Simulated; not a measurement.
**Nudged elastic band, with input and output: Ta$_{8}$Si$_{7}$As$_{8}$ (part 1 of 3)**

The run: nudged elastic band of Ta$_{8}$Si$_{7}$As$_{8}$ (defect cell, 23 atoms in the cell). Method and program: DFT with PBE, PAW plane waves, no spin polarisation.

The structure derives from an entry of the Crystallography Open Database.

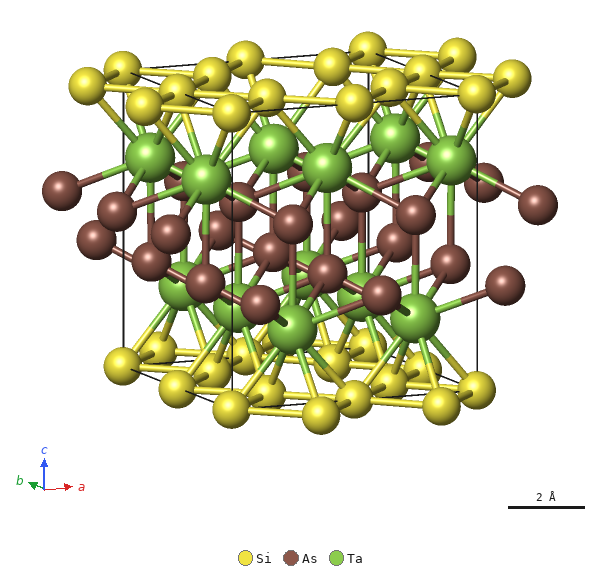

Fig. 1: The input geometry (ball-and-stick view of the cell of the calculation, seen slightly off an axis; bonded neighbours outside the cell are drawn too).

The input
```yaml
crystal:
  lattice:
    - [7.072952, 0.0, 0.0]
    - [0.0, 7.072952, 0.0]
    - [0.0, 0.0, 7.941152]
  atoms:
    - { symbol: Si, position: [-0.00235825, 0.00027367, 0.00023753] }
    - { symbol: Si, position: [0.25267082, 0.2476239, -0.0002597] }
    - { symbol: As, position: [0.24843294, 0.00175896, 0.60872757] }
    - { symbol: As, position: [0.00075205, 0.24902325, 0.38986381] }
    - { symbol: Ta, position: [0.24588785, 0.00152049, 0.25486433] }
    - { symbol: Ta, position: [0.00557013, 0.25092215, 0.73937987] }
    - { symbol: Si, position: [-0.00042692, 0.49972128, -0.00410476] }
    - { symbol: Si, position: [0.25257377, 0.75259443, -0.000508] }
    - { symbol: As, position: [0.2474032, 0.49614281, 0.61241704] }
    - { symbol: As, position: [0.00454727, 0.75258564, 0.38910659] }
    - { symbol: Ta, position: [0.24670708, 0.50149143, 0.25430401] }
    - { symbol: Ta, position: [-0.00220741, 0.74997594, 0.74094871] }
    - { symbol: Si, position: [0.50023041, 0.00388156, 0.00153357] }
    - { symbol: Si, position: [0.75339361, 0.24805153, 0.00197184] }
    - { symbol: As, position: [0.7481777, -0.00219357, 0.60816185] }
    - { symbol: As, position: [0.49998383, 0.25103425, 0.38980535] }
    - { symbol: Ta, position: [0.74604084, -0.00206292, 0.26016461] }
    - { symbol: Ta, position: [0.49820283, 0.24976432, 0.74690337] }
    - { symbol: Si, position: [0.74277917, 0.74939575, -0.00080132] }
    - { symbol: As, position: [0.75213053, 0.50138456, 0.61067195] }
    - { symbol: As, position: [0.49937452, 0.75136879, 0.38938367] }
    - { symbol: Ta, position: [0.75137597, 0.49986265, 0.25904519] }
    - { symbol: Ta, position: [0.50095012, 0.74742816, 0.73871416] }
kpoints:
  mp_grid: { grid: [2, 2, 2] }
magnetization:
  spin_polarized: false
scf:
  occupations: { method: fermi_dirac, width: 0.05 }
hamiltonian:
  pseudopotentials: { kind: paw }
  xc: pbe
basis:
  ecutwfc: 420
neb:
  images: 3
  relax_end_points: true
  climbing: true
  f_tol: 0.05
  max_iterations: 40
  order_check: false
  final_atoms:
    - { symbol: Si, position: [-0.00235825, 0.00027367, 0.00023753] }
    - { symbol: Si, position: [0.50284975, 0.49774146, 0.00229858] }
    - { symbol: As, position: [0.24843294, 0.00175896, 0.60872757] }
    - { symbol: As, position: [0.00075205, 0.24902325, 0.38986381] }
    - { symbol: Ta, position: [0.24588785, 0.00152049, 0.25486433] }
    - { symbol: Ta, position: [0.00557013, 0.25092215, 0.73937987] }
    - { symbol: Si, position: [-0.00042692, 0.49972128, -0.00410476] }
    - { symbol: Si, position: [0.25257377, 0.75259443, -0.000508] }
    - { symbol: As, position: [0.2474032, 0.49614281, 0.61241704] }
    - { symbol: As, position: [0.00454727, 0.75258564, 0.38910659] }
    - { symbol: Ta, position: [0.24670708, 0.50149143, 0.25430401] }
    - { symbol: Ta, position: [-0.00220741, 0.74997594, 0.74094871] }
    - { symbol: Si, position: [0.50023041, 0.00388156, 0.00153357] }
    - { symbol: Si, position: [0.75339361, 0.24805153, 0.00197184] }
    - { symbol: As, position: [0.7481777, -0.00219357, 0.60816185] }
    - { symbol: As, position: [0.49998383, 0.25103425, 0.38980535] }
    - { symbol: Ta, position: [0.74604084, -0.00206292, 0.26016461] }
    - { symbol: Ta, position: [0.49820283, 0.24976432, 0.74690337] }
    - { symbol: Si, position: [0.74277917, 0.74939575, -0.00080132] }
    - { symbol: As, position: [0.75213053, 0.50138456, 0.61067195] }
    - { symbol: As, position: [0.49937452, 0.75136879, 0.38938367] }
    - { symbol: Ta, position: [0.75137597, 0.49986265, 0.25904519] }
    - { symbol: Ta, position: [0.50095012, 0.74742816, 0.73871416] }
```

Launched with:
```bash
dft run input.yaml --threads 4 --pin off --max-ram 8192MiB --backend cpu --events-out ev --progress --plain --runs-dir out
```

The program's output
```
Warning: neb: disabling space-group detection — the band's intermediate images generally break the endpoint symmetry, so no spatial operation reduces the k-mesh or symmetrises the density, except that a semilocal band can use its path's symmetry ahead of convergence; time reversal is kept, so that k and −k are solved as one point where they differ and the mesh holds both, and exact exchange and, on two spinor components, a DFT+U term hold to it where the run has them: on two components no moment then forms, and a state that bears one, which a typed moment (crystal.atoms[].spin; refused beside efield: under a hybrid functional) reaches, can lie lower, under hf by electronvolts; crystal.symmetry.detect: false (a key that needs symmetry detection or time reversal refuses this as the deck is read) with time_reversal: false beside it drops time reversal too
Engine: dft, aarch64-unknown-linux-gnu
Pseudopotentials: kind: paw
Pseudopotential: Si, paw, valence charge 4, recommended cutoff 420 eV (normal), Si.paw
Pseudopotential: As, paw, valence charge 15, recommended cutoff 420 eV (normal), As.paw
Pseudopotential: Ta, paw, valence charge 13, recommended cutoff 420 eV (normal), Ta.paw
Functional definition: PBE
  parameter kappa = 0.804
  parameter beta = 0.06672455060314922
  exchange = pbe_x(kappa = kappa, mu = beta*pi^2/3)
  correlation = pbe_c(beta = beta)
parallel-image band execution: 3 concurrent image workers
NEB image 0
Crystal: 23 atoms, lattice volume = 397.269 Å³
Basis set: ecut = 420 eV, 7775 PW (Γ), exchange–correlation on 96×96×108 points (8 copies of the dense FFT grid, shifted against one another)
Bands: 152, of which v1, the nominal top of the filled ones, is band 126 counted from 1 (125 counted from 0)
Symmetry: 1 space group operations
k-points: 8
Non-local potential: Si, projectors of the file, l = 0: 2, l = 1: 2, l = 2: 2
Non-local potential: As, projectors of the file, l = 0: 2, l = 1: 2, l = 2: 3, l = 3: 1
Non-local potential: Ta, projectors of the file, l = 0: 3, l = 1: 2, l = 2: 2, l = 3: 1
PAW form: soft (Blöchl's): semilocal exchange-correlation on the pseudo side does not see the compensation charge
PAW one-centre angular grid: Si, 110 points (default); XC on 64 Gauss nodes
PAW one-centre angular grid: As, 590 points (default); XC on 64 Gauss nodes
PAW one-centre angular grid: Ta, 590 points (default); XC on 64 Gauss nodes
Initial density: superposition of atomic densities (neutral atoms: chi_scale 0, normalization atom), corrected by the library's trained network
Initial wavefunctions: pseudopotential atomic-orbital guess
Functional: x = pbe(κ = 0.804, μ = 0.2195149727645171), c = pbe(β = 0.06672455060314922)
SCF iter   1: F=—  HF=-122767.538644 eV  |F-HF|=—  |Δ(HF+E_count)|=         —  Δρ=5.11e-3  dr2=1.64e-1  ethr=1.77e-3  ⟨swp⟩=5.5  Hψ=4592  notcnv=0  defer=43
preconditioner: auto → Kerker (q_TF=auto, 2.529 Å⁻¹)  [metal: Δε(μ)=0.072 eV  Ē_g=7.147 eV  σ=0.050 eV  W_gap=0.32  n_scr=94 (ndim 8)  ℏωp=19.4 eV  f_vac=0.000  D(μ)=6.18/eV (n_scr^D=28)]
SCF iter   2: F=—  HF=-122767.539252 eV  |F-HF|=—  |Δ(HF+E_count)|=   6.08e-4  Δρ=2.95e-3  dr2=5.68e-2  ethr=6.50e-5  ⟨swp⟩=1.0  Hψ=1400  notcnv=0  defer=83
SCF iter   3: F=—  HF=-122767.540301 eV  |F-HF|=—  |Δ(HF+E_count)|=   1.05e-3  Δρ=3.69e-4  dr2=1.09e-3  ethr=2.25e-5  ⟨swp⟩=2.0  Hψ=1380  notcnv=0  defer=83
SCF iter   4: F=—  HF=-122767.540103 eV  |F-HF|=—  |Δ(HF+E_count)|=   1.98e-4  Δρ=1.65e-4  dr2=2.31e-4  ethr=4.34e-7  ⟨swp⟩=2.0  Hψ=2061  notcnv=0  defer=83
SCF iter   5: F=—  HF=-122767.540021 eV  |F-HF|=—  |Δ(HF+E_count)|=   8.26e-5  Δρ=6.95e-5  dr2=3.66e-5  ethr=9.17e-8  ⟨swp⟩=2.0  Hψ=2060  notcnv=0  defer=83
SCF iter   6: F=—  HF=-122767.540726 eV  |F-HF|=—  |Δ(HF+E_count)|=   7.05e-4  Δρ=2.39e-5  dr2=4.09e-6  ethr=1.45e-8  ⟨swp⟩=2.0  Hψ=1460  notcnv=0  defer=92
SCF iter   7: F=—  HF=-122767.540726 eV  |F-HF|=—  |Δ(HF+E_count)|=   8.99e-8  Δρ=6.37e-6  dr2=3.25e-7  ethr=1.62e-9  ⟨swp⟩=2.0  Hψ=1460  notcnv=0  defer=92
SCF iter   8: F=-122767.540726 eV  HF=-122767.540726 eV  |F-HF|=1.79e-8  |Δ(HF+E_count)|=   4.62e-8  Δρ=1.98e-6  dr2=3.77e-8  ethr=3.97e-11  ⟨swp⟩=4.2  Hψ=3732  notcnv=0
SCF 1 converged in 8 iterations: F = -122767.540726 eV  dr2 = 3.77e-8
  greatest PAW one-centre occupation: 0.999 electrons in one spin orbital (limit 2), on the Ta atom at site 4 (counted from 0), in its partial waves of l = 0
NSCF: frozen V_eff on 8 k-points
NEB image 4
SCF iter   1: F=—  HF=-122767.511929 eV  |F-HF|=—  |Δ(HF+E_count)|=         —  Δρ=5.13e-3  dr2=1.54e-1  ethr=1.77e-3  ⟨swp⟩=5.6  Hψ=4666  notcnv=0  defer=20
preconditioner: auto → Kerker (q_TF=auto, 2.529 Å⁻¹)  [metal: Δε(μ)=0.093 eV  Ē_g=7.143 eV  σ=0.050 eV  W_gap=0.41  n_scr=94 (ndim 8)  ℏωp=19.4 eV  f_vac=0.000  D(μ)=5.91/eV (n_scr^D=28)]
SCF iter   2: F=—  HF=-122767.513185 eV  |F-HF|=—  |Δ(HF+E_count)|=   1.26e-3  Δρ=2.97e-3  dr2=5.42e-2  ethr=6.12e-5  ⟨swp⟩=1.0  Hψ=1400  notcnv=0  defer=76
SCF iter   3: F=—  HF=-122767.514395 eV  |F-HF|=—  |Δ(HF+E_count)|=   1.21e-3  Δρ=3.59e-4  dr2=1.13e-3  ethr=2.15e-5  ⟨swp⟩=2.0  Hψ=1387  notcnv=0  defer=76
SCF iter   4: F=—  HF=-122767.514183 eV  |F-HF|=—  |Δ(HF+E_count)|=   2.12e-4  Δρ=1.70e-4  dr2=2.50e-4  ethr=4.49e-7  ⟨swp⟩=2.0  Hψ=2057  notcnv=0  defer=76
SCF iter   5: F=—  HF=-122767.514112 eV  |F-HF|=—  |Δ(HF+E_count)|=   7.15e-5  Δρ=7.04e-5  dr2=3.99e-5  ethr=9.93e-8  ⟨swp⟩=2.0  Hψ=2057  notcnv=0  defer=76
SCF iter   6: F=—  HF=-122767.514804 eV  |F-HF|=—  |Δ(HF+E_count)|=   6.92e-4  Δρ=2.35e-5  dr2=4.17e-6  ethr=1.58e-8  ⟨swp⟩=2.0  Hψ=1468  notcnv=0  defer=89
SCF iter   7: F=—  HF=-122767.514804 eV  |F-HF|=—  |Δ(HF+E_count)|=   2.56e-8  Δρ=6.31e-6  dr2=3.07e-7  ethr=1.65e-9  ⟨swp⟩=2.0  Hψ=1456  notcnv=0  defer=89
SCF iter   8: F=-122767.514804 eV  HF=-122767.514804 eV  |F-HF|=1.59e-8  |Δ(HF+E_count)|=   4.62e-8  Δρ=1.91e-6  dr2=3.53e-8  ethr=3.97e-11  ⟨swp⟩=4.0  Hψ=3679  notcnv=0
SCF 2 converged in 8 iterations: F = -122767.514804 eV  dr2 = 3.53e-8
[... from here on the iterations of each SCF are left out, up to the last one ...]
NSCF: frozen V_eff on 8 k-points
NEB end point (image 0): max|allowed force component| = 9.417e-1 eV/Å (the criterion of neb.relax_end_points is 1.000e-2)
NEB end point (image 4): max|allowed force component| = 1.263e0 eV/Å (the criterion of neb.relax_end_points is 1.000e-2)
NEB image 0, for its relaxation
Initial density: handed on by an earlier stage of this run
Initial wavefunctions: those handed on with the density
preconditioner: auto → Kerker (q_TF=auto, 2.529 Å⁻¹)  [metal: Δε(μ)=0.032 eV  Ē_g=7.145 eV  σ=0.050 eV  W_gap=0.16  n_scr=94 (ndim 8)  ℏωp=19.4 eV  f_vac=0.000  D(μ)=7.88/eV (n_scr^D=40)]
SCF 3 converged in 7 iterations: F = -122767.540726 eV  dr2 = 2.88e-12
NEB image 0, for its relaxation
preconditioner: auto → Kerker (q_TF=auto, 2.529 Å⁻¹)  [metal: Δε(μ)=0.034 eV  Ē_g=7.138 eV  σ=0.050 eV  W_gap=0.17  n_scr=94 (ndim 8)  ℏωp=19.4 eV  f_vac=0.000  D(μ)=6.37/eV (n_scr^D=28)]
SCF 4 converged in 10 iterations: F = -122767.617755 eV  dr2 = 1.78e-8
NEB image 0, for its relaxation
preconditioner: auto → Kerker (q_TF=auto, 2.529 Å⁻¹)  [metal: Δε(μ)=0.071 eV  Ē_g=7.139 eV  σ=0.050 eV  W_gap=0.32  n_scr=94 (ndim 8)  ℏωp=19.4 eV  f_vac=0.000  D(μ)=6.48/eV (n_scr^D=28)]
SCF 5 converged in 9 iterations: F = -122768.012674 eV  dr2 = 2.35e-8
NEB image 0, for its relaxation
preconditioner: auto → Kerker (q_TF=auto, 2.529 Å⁻¹)  [metal: Δε(μ)=0.095 eV  Ē_g=7.142 eV  σ=0.050 eV  W_gap=0.44  n_scr=94 (ndim 8)  ℏωp=19.4 eV  f_vac=0.000  D(μ)=6.56/eV (n_scr^D=28)]
SCF 6 converged in 6 iterations: F = -122768.014177 eV  dr2 = 2.94e-8
NEB image 0
SCF 7 converged in 6 iterations: F = -122768.014177 eV  dr2 = 1.24e-11
NSCF: frozen V_eff on 8 k-points
NEB end point (image 0): relaxed in 32 SCF iterations, 0.473451 eV lower, largest move of an atom 0.148 Å; not tested for a saddle point
NEB image 4, for its relaxation
preconditioner: auto → Kerker (q_TF=auto, 2.529 Å⁻¹)  [metal: Δε(μ)=0.050 eV  Ē_g=7.140 eV  σ=0.050 eV  W_gap=0.24  n_scr=94 (ndim 8)  ℏωp=19.4 eV  f_vac=0.000  D(μ)=7.38/eV (n_scr^D=40)]
SCF 8 converged in 7 iterations: F = -122767.514804 eV  dr2 = 2.51e-12
NEB image 4, for its relaxation
preconditioner: auto → Kerker (q_TF=auto, 2.529 Å⁻¹)  [metal: Δε(μ)=0.032 eV  Ē_g=7.144 eV  σ=0.050 eV  W_gap=0.16  n_scr=94 (ndim 8)  ℏωp=19.4 eV  f_vac=0.000  D(μ)=6.76/eV (n_scr^D=28)]
SCF 9 converged in 10 iterations: F = -122767.671820 eV  dr2 = 2.33e-8
NEB image 4, for its relaxation
preconditioner: auto → Kerker (q_TF=auto, 2.529 Å⁻¹)  [metal: Δε(μ)=0.109 eV  Ē_g=7.135 eV  σ=0.050 eV  W_gap=0.47  n_scr=94 (ndim 8)  ℏωp=19.4 eV  f_vac=0.000  D(μ)=6.08/eV (n_scr^D=28)]
SCF 10 converged in 9 iterations: F = -122768.010722 eV  dr2 = 1.60e-8
NEB image 4, for its relaxation
preconditioner: auto → Kerker (q_TF=auto, 2.529 Å⁻¹)  [metal: Δε(μ)=0.094 eV  Ē_g=7.143 eV  σ=0.050 eV  W_gap=0.44  n_scr=94 (ndim 8)  ℏωp=19.4 eV  f_vac=0.000  D(μ)=6.53/eV (n_scr^D=28)]
SCF 11 converged in 7 iterations: F = -122768.014075 eV  dr2 = 2.53e-8
NEB image 4, for its relaxation
preconditioner: auto → Kerker (q_TF=auto, 2.529 Å⁻¹)  [metal: Δε(μ)=0.096 eV  Ē_g=7.142 eV  σ=0.050 eV  W_gap=0.45  n_scr=94 (ndim 8)  ℏωp=19.4 eV  f_vac=0.000  D(μ)=6.54/eV (n_scr^D=28)]
SCF 12 converged in 6 iterations: F = -122768.014188 eV  dr2 = 1.73e-9
NEB image 4
preconditioner: auto → Kerker (q_TF=auto, 2.529 Å⁻¹)  [metal: Δε(μ)=0.096 eV  Ē_g=7.142 eV  σ=0.050 eV  W_gap=0.44  n_scr=94 (ndim 8)  ℏωp=19.4 eV  f_vac=0.000  D(μ)=6.54/eV (n_scr^D=28)]
SCF 13 converged in 7 iterations: F = -122768.014188 eV  dr2 = 4.03e-12
NSCF: frozen V_eff on 8 k-points
NEB end point (image 4): relaxed in 39 SCF iterations, 0.499384 eV lower, largest move of an atom 0.127 Å; not tested for a saddle point
NEB image 1
preconditioner: auto → Kerker (q_TF=auto, 2.529 Å⁻¹)  [metal: Δε(μ)=0.090 eV  Ē_g=7.126 eV  σ=0.050 eV  W_gap=0.36  n_scr=94 (ndim 8)  ℏωp=19.4 eV  f_vac=0.000  D(μ)=5.34/eV (n_scr^D=26)]
SCF 14 converged in 8 iterations: F = -122767.476749 eV  dr2 = 1.13e-8
NEB image 2
preconditioner: auto → Kerker (q_TF=auto, 2.529 Å⁻¹)  [metal: Δε(μ)=0.111 eV  Ē_g=7.119 eV  σ=0.050 eV  W_gap=0.41  n_scr=94 (ndim 8)  ℏωp=19.4 eV  f_vac=0.000  D(μ)=7.93/eV (n_scr^D=40)]
SCF 15 converged in 8 iterations: F = -122766.995406 eV  dr2 = 9.61e-9
NEB image 3
preconditioner: auto → Kerker (q_TF=auto, 2.529 Å⁻¹)  [metal: Δε(μ)=0.091 eV  Ē_g=7.126 eV  σ=0.050 eV  W_gap=0.36  n_scr=94 (ndim 8)  ℏωp=19.4 eV  f_vac=0.000  D(μ)=5.34/eV (n_scr^D=26)]
SCF 16 converged in 8 iterations: F = -122767.477352 eV  dr2 = 1.14e-8
NEB iter   1: max|band force component| = 1.091e0 eV/Å  barrier→ = 1.0188 eV  barrier← = 1.0188 eV  Δτ_max = 0.1174 Å  (53 SCF iters)
```

The run behind this (23 atoms in its input) took 3.8 min of wall time on 4 threads of Arm Neoverse V1, with a peak memory of 2.5 GiB. The host was shared, so the time is rough. The program was a development build.
